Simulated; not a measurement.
# Structure of ZnP₂O₆

ZnP₂O₆ (space group C2/c, No. 15), with a = 9.778 Å, b = 8.889 Å, c = 4.993 Å and β = 108.5°. The picture shows the structure after relaxing cell and atoms with PBEsol.

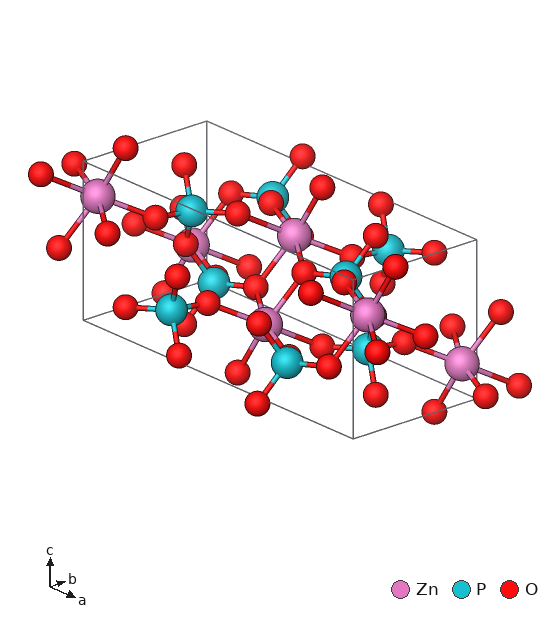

Thin lines mark the conventional cell. Atoms beyond the cell are drawn where they complete the neighbours of those inside.

**How many O atoms surround each Zn, and how far away?** Six O, four at 2.00–2.04 Å and two at 2.22 Å.

**By how many O atoms is P surrounded, and in which shape?** Four O, at the corners of a distorted tetrahedron, 1.49–1.61 Å away.

The structure is taken as given: this run doesn't tell whether it is the form that the compound takes at room conditions.

Measured cost: 100 s on 4 threads of Arm Neoverse V1, shared host (cell relaxation, PBEsol, ZnP2O6, 18 atoms, k-mesh 4×4×6, cutoff 420 eV).
